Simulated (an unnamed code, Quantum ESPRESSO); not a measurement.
# Work function of Ir(100), 5 layers, one monolayer of Co on bridge sites, part 6 of 10

Wanted: work functions and the surface dipole of Ir(100), 5 layers, one monolayer of Co on bridge sites at several levels, with their cost.

Quantum ESPRESSO 7.5; plane-wave DFT, PBE, GBRV ultrasoft pseudopotentials; geometry and cross-check by the unnamed code with PAW datasets.

So far. Step 10 (Ground state: open boundaries by the effective …): The upper level is 4.353 eV against 4.346 eV from the periodic run. Step 11 (SCF with pw.x, with startingpot = atomic): The message: “c_bands (1): too many bands are not converged”. The message is a late symptom: the SCF loop had diverged, with an estimated accuracy of 4.76e+04 Ry in its last cycle.

**13. Ground state: vdW-DF-cx, GBRV ultrasoft**

Level of this step: plane-wave DFT, vdW-DF-cx, GBRV ultrasoft pseudopotentials made under PBE (Quantum ESPRESSO).

The run with open boundaries is repeated, now from the density of the periodic run.

The geometry stays; functional or pseudopotentials change.

Input file gbrv-vdw-df-cx.in:

```
&control
  prefix = 'gbrv-vdw-df-cx'
  outdir = './out'
  pseudo_dir = './pseudo'
  calculation = 'scf'
  tprnfor = .true.
/
&system
  ibrav = 0
  nat = 6
  ntyp = 2
  ecutwfc = 40
  ecutrho = 200
  input_dft = 'vdw-df-cx'
  occupations = 'smearing'
  smearing = 'mv'
  degauss = 0.02
  assume_isolated = 'esm'
  esm_bc = 'bc1'
/
&electrons
  conv_thr = 1e-07
  mixing_beta = 0.4
  electron_maxstep = 120
  mixing_mode = 'local-TF'
  startingpot = 'file'
/
ATOMIC_SPECIES
  Ir  192.2170  ir_pbe_v1.2.uspp.F.UPF
  Co  58.9332  co_pbe_v1.2.uspp.F.UPF
CELL_PARAMETERS angstrom
  2.71529003980000 0.00000000000000 0.00000000000000
  0.00000000000000 2.71529003980000 0.00000000000000
  0.00000000000000 0.00000000000000 26.68000000000000
ATOMIC_POSITIONS crystal
  Ir  0.000000000000 0.000000000000 -0.181805035141
  Ir  0.500000000000 0.500000000000 -0.109841017141
  Ir  0.000000000000 0.000000000000 -0.037876999141
  Ir  0.500000000000 0.500000000000 0.036416219551
  Ir  0.000000000000 0.000000000000 0.108221843622
  Co  0.500000000000 0.000000000000 0.181805035141
K_POINTS automatic
  10 10 1 0 0 0
```

Run with:

```console
> cp -r out/gbrv-vdw-df-cx.pre.save out/gbrv-vdw-df-cx.save
> OMP_NUM_THREADS=1 mpirun -n 4 pw.x -nk 4 -in gbrv-vdw-df-cx.in > gbrv-vdw-df-cx.out
```

The log of the run:

```text
[banner, memory and clock lines left out]
Program PWSCF v.7.5 starts
[citation notice left out]

[...]
Message from routine setup:
[...]
bravais-lattice index     =            0
     lattice parameter (alat)  =       5.1312  a.u.
     unit-cell volume          =    1327.4399 (a.u.)^3
     number of atoms/cell      =            6
     number of atomic types    =            2
     number of electrons       =        92.00
     number of Kohn-Sham states=           55
     kinetic-energy cutoff     =      40.0000  Ry
     charge density cutoff     =     200.0000  Ry
     scf convergence threshold =      1.0E-07
     mixing beta               =       0.4000
     number of iterations used =            8  local-TF  mixing
     Exchange-correlation= VDW-DF-CX
                           (   1   4  27   0   1   0   0)

     Effective Screening Medium Method
     Boundary Conditions: Vacuum-Slab-Vacuum
     total charge in unit cell        =   0.0000
     grid points for fit at edges     =        4

[...]
PseudoPot. # 1 for Ir read from file:
     ./pseudo/ir_pbe_v1.2.uspp.F.UPF
     Pseudo is Ultrasoft + core correction, Zval = 15.0
     Generated by new atomic code, or converted to UPF format
     Using radial grid of  983 points,  7 beta functions with:
                l(1) =   0
                l(2) =   0
                l(3) =   1
                l(4) =   1
                l(5) =   1
                l(6) =   2
                l(7) =   2
     Q(r) pseudized with  8 coefficients,  rinner =    1.400   1.400   1.400
                                                       1.400   1.400

     PseudoPot. # 2 for Co read from file:
     ./pseudo/co_pbe_v1.2.uspp.F.UPF
     Pseudo is Ultrasoft + core correction, Zval = 17.0
     Generated by new atomic code, or converted to UPF format
     Using radial grid of  863 points,  6 beta functions with:
                l(1) =   0
                l(2) =   0
                l(3) =   1
                l(4) =   1
                l(5) =   2
                l(6) =   2
     Q(r) pseudized with  8 coefficients,  rinner =    1.200   1.200   1.200
                                                       1.200   1.200

     atomic species   valence    mass     pseudopotential
     Ir               15.00   192.21700     Ir( 1.00)
     Co               17.00    58.93320     Co( 1.00)

      4 Sym. Ops. (no inversion) found

[...]
number of k points=    36  Marzari-Vanderbilt smearing, width (Ry)=  0.0200
[...]
Dense  grid:    63583 G-vectors     FFT dimensions: (  24,  24, 240)

     Smooth grid:    45511 G-vectors     FFT dimensions: (  24,  24, 216)

     Check: negative core charge=   -0.000006

     The initial density is read from file :
     ./out/gbrv-vdw-df-cx.save/charge-density

     negative rho (up, down):  1.562E+00 0.000E+00

     %%%%%%%%%%%%%%%%%%%%%%%%%%%%%%%%%%%%%%%%%%%%%%%%%%%%%%%%%%%%%%%%%%%%%%%%
     %                                                                      %
     % You are using vdW-DF, which was implemented by the Thonhauser group. %
     % possible and the two reviews that describe the various versions:     %
     %                                                                      %
     %                                                                      %
     % If you are calculating stress with vdW-DF, please also cite:         %
     %                                                                      %
     %                                                                      %
     %%%%%%%%%%%%%%%%%%%%%%%%%%%%%%%%%%%%%%%%%%%%%%%%%%%%%%%%%%%%%%%%%%%%%%%%

     %%%%%%%%%%%%%%%%%%%%%%%%%%%%%%%%%%%%%%%%%%%%%%%%%%%%%%%%%%%%%%%%%%%%%%%%
     %                                                                      %
     %  vdW-DF NEWS:                                                        %
     %                                                                      %
     %  * vdW-DF3 is now available. DOI: 10.1021/acs.jctc.0c00471           %
     %    use with input_dft = 'vdW-DF3-opt1' or 'vdW-DF3-opt2'             %
     %                                                                      %
     %  * Unscreened and range-separated hybrid vdW-DF-cx functionals       %
     %    DOI: 10.1063/1.4986522 and 10.1088/1361-648X/ac2ad2               %
     %    use with input_dft = 'vdW-DF-cx0'    and 'vdW-DF-ahcx'            %
     %  * Unscreened and range-separated hybrid vdW-DF2-b86r functionals    %
     %    DOI: 10.1063/1.4986522 and DOI: 10.1103/PhysRevX.12.041003        %
     %    use with input_dft = 'vdW-DF2-br0' and 'vdW-DF2-ahbr'             %
     %                                                                      %
     %%%%%%%%%%%%%%%%%%%%%%%%%%%%%%%%%%%%%%%%%%%%%%%%%%%%%%%%%%%%%%%%%%%%%%%%

     Starting wfcs are   73 randomized atomic wfcs

     Self-consistent Calculation

     iteration #  1     ecut=    40.00 Ry     beta= 0.40
     Davidson diagonalization with overlap
     c_bands:  2 eigenvalues not converged
     c_bands:  3 eigenvalues not converged
     c_bands:  4 eigenvalues not converged
     c_bands:  3 eigenvalues not converged
     c_bands:  3 eigenvalues not converged
     c_bands:  2 eigenvalues not converged
     c_bands:  1 eigenvalues not converged
     c_bands:  4 eigenvalues not converged
     c_bands:  1 eigenvalues not converged
     ethr =  1.00E-05,  avg # of iterations = 24.4

     negative rho (up, down):  1.549E+00 0.000E+00

     total energy              =   -1205.79646882 Ry
     estimated scf accuracy    <       8.23329860 Ry

     iteration #  2     ecut=    40.00 Ry     beta= 0.40
[...]
negative rho (up, down):  1.566E+00 0.000E+00

[...]
total energy              =   -1205.58625304 Ry
     estimated scf accuracy    <      32.33478850 Ry

     iteration #  3     ecut=    40.00 Ry     beta= 0.40
[...]
negative rho (up, down):  1.563E+00 0.000E+00

[...]
total energy              =   -1205.95009156 Ry
     estimated scf accuracy    <       3.51127176 Ry

     iteration #  4     ecut=    40.00 Ry     beta= 0.40
[...]
negative rho (up, down):  1.562E+00 0.000E+00

[...]
total energy              =   -1205.95377349 Ry
     estimated scf accuracy    <       0.68938027 Ry

     iteration #  5     ecut=    40.00 Ry     beta= 0.40
[...]
negative rho (up, down):  1.562E+00 0.000E+00

[...]
total energy              =   -1205.95322416 Ry
     estimated scf accuracy    <       0.09048764 Ry

     iteration #  6     ecut=    40.00 Ry     beta= 0.40
[...]
negative rho (up, down):  1.562E+00 0.000E+00

[...]
total energy              =   -1205.95500078 Ry
     estimated scf accuracy    <       0.06069583 Ry

[...]
iteration # 19     ecut=    40.00 Ry     beta= 0.40
[...]
negative rho (up, down):  1.562E+00 0.000E+00

[...]
total energy              =   -1205.95593420 Ry
     estimated scf accuracy    <       0.00000045 Ry

     iteration # 20     ecut=    40.00 Ry     beta= 0.40
[...]
negative rho (up, down):  1.562E+00 0.000E+00

[...]
total energy              =   -1205.95592673 Ry
     estimated scf accuracy    <       0.00000041 Ry

     iteration # 21     ecut=    40.00 Ry     beta= 0.40
[...]
negative rho (up, down):  1.562E+00 0.000E+00

[...]
total energy              =   -1205.95592479 Ry
     estimated scf accuracy    <       0.00000020 Ry

     iteration # 22     ecut=    40.00 Ry     beta= 0.40
[...]
negative rho (up, down):  1.562E+00 0.000E+00

[...]
End of self-consistent calculation

          k = 0.0000 0.0000 0.0000 (  5709 PWs)   bands (ev):

   -99.5173 -62.9977 -62.8298 -62.6933 -54.9192 -54.7778 -54.5191 -54.5067
   -54.5061 -54.4397 -54.4334 -54.3328 -54.3153 -54.3087 -54.2396 -54.2039
   -53.7366 -53.6859 -53.6747 -15.4804 -14.2854 -12.8378 -12.5804 -12.0644
   -11.9621 -11.5107 -10.5735 -10.1805  -9.7171  -9.1097  -8.6462  -8.5740
    -8.0460  -7.8227  -7.6943  -7.4949  -6.9529  -6.9125  -6.6310  -6.6015
    -6.2360  -6.0297  -5.9272  -5.7259  -5.6737  -5.6416  -5.1781  -4.8937
    -4.7842  -4.5184  -4.4627  -4.4461  -4.1399  -3.9547  -3.8392

          k = 0.0000 0.1000 0.0000 (  5669 PWs)   bands (ev):

   -99.5168 -62.9972 -62.8293 -62.6997 -54.9050 -54.7814 -54.5754 -54.5305
   -54.4980 -54.4352 -54.4341 -54.3722 -54.3143 -54.3140 -54.2402 -54.2375
   -53.7345 -53.7232 -53.6720 -15.1990 -14.0428 -12.6323 -12.3865 -11.8486
   -11.7563 -11.2969 -10.4312 -10.1029  -9.6074  -8.9882  -8.6599  -8.5691
    -8.2323  -8.0621  -7.9600  -7.3970  -7.0998  -7.0951  -6.6106  -6.4249
    -6.2320  -6.2123  -6.1913  -6.0524  -5.6378  -5.6034  -5.2589  -5.1955
    -5.1438  -4.6880  -4.4911  -4.4234  -4.1669  -3.8195  -3.5005

[...]
the Fermi energy is    -5.1253 ev

!    total energy              =   -1205.95592893 Ry
     estimated scf accuracy    <       0.00000005 Ry
     smearing contrib. (-TS)   =       0.00202388 Ry
     internal energy E=F+TS    =   -1205.95795281 Ry

     The total energy is F=E-TS. E is the sum of the following terms:
     one-electron contribution =   29516.43820895 Ry
     hartree contribution      =  -14772.51006211 Ry
     xc contribution           =    -283.05893563 Ry
     ewald contribution        =  -15666.82716401 Ry

     convergence has been achieved in  22 iterations

     negative rho (up, down):  1.562E+00 0.000E+00

     Forces acting on atoms (cartesian axes, Ry/au):

     atom    1 type  1   force =     0.00000000    0.00000000    0.03952006
     atom    2 type  1   force =     0.00000000    0.00000000   -0.03110182
     atom    3 type  1   force =     0.00000000    0.00000000    0.00683406
     atom    4 type  1   force =     0.00000000    0.00000000    0.00120723
     atom    5 type  1   force =     0.00000000    0.00000000    0.00257038
     atom    6 type  2   force =     0.00000000    0.00000000   -0.01816306

     Total force =     0.053980     Total SCF correction =     0.002558

[...]
```

This step gave:

- free energy: -16407.8663 eV
- Fermi energy: -5.125 eV
- vacuum line at the lower end of the cell, over the Fermi level: 5.739 eV
- vacuum line at the upper end of the cell, over the Fermi level: 4.512 eV

The potential energy, planar mean oscillates, so the rows of the table below give means over windows of 1.95 Å about each position, cut where the curve ends. Its maxima inside the range that stand out by 2 % of the span (Å: eV): -3.9: -3.67, -2.0: -4.09, 0.0: -3.28, 1.9: -4.22, 4.0: -0.982. Its minima: -4.9: -22.1, -2.9: -22.8, -1.0: -22.8, 1.0: -22.8, 2.9: -22.6, 4.9: -18.3.

Electrostatic potential energy of an electron; zero at the Fermi level. Table of potential energy, planar mean by z; means over each step:

```
 z (Å)  potential energy, planar mean (eV)
-12.37                                5.74
-10.42                                5.74
 -8.47                                5.73
 -6.52                                3.62
 -4.57                               -13.2
 -2.62                               -13.9
 -0.67                               -13.5
  1.28                               -13.9
  3.23                               -12.4
  5.18                               -7.19
  7.13                                4.20
  9.08                                4.51
 11.03                                4.51
 12.98                                4.51
```

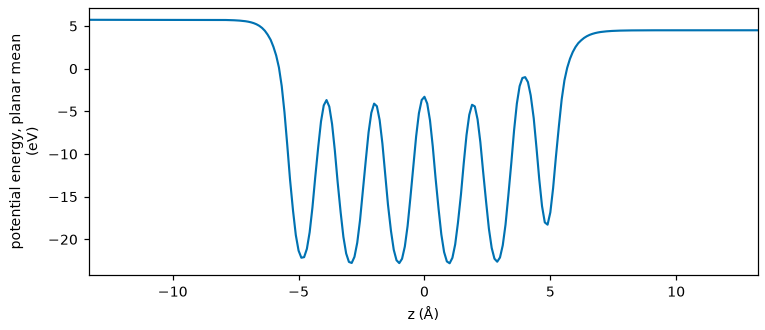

Potential energy, planar mean, plotted against z.

The upper face goes from 4.353 eV (PBE, GBRV) to 4.512 eV, a change of +0.158 eV.

(Part 6 of 10 ends here.)

[Logs are printed without paths, hosts, clocks, repeated set-up lines and the standing remarks that a program may print on its own settings, such as how far it seeks lower states.]

[Hosts, paths, dates, database ids (printed as entryN), source tags and the programs' standing remarks are cut or masked in the printed files.]

[Maps of the electrostatic potential energy from the unnamed code leave out the sawtooth potential of an applied field or a dipole correction, so their vacuum need not be flat; planar profiles and work functions include it.]
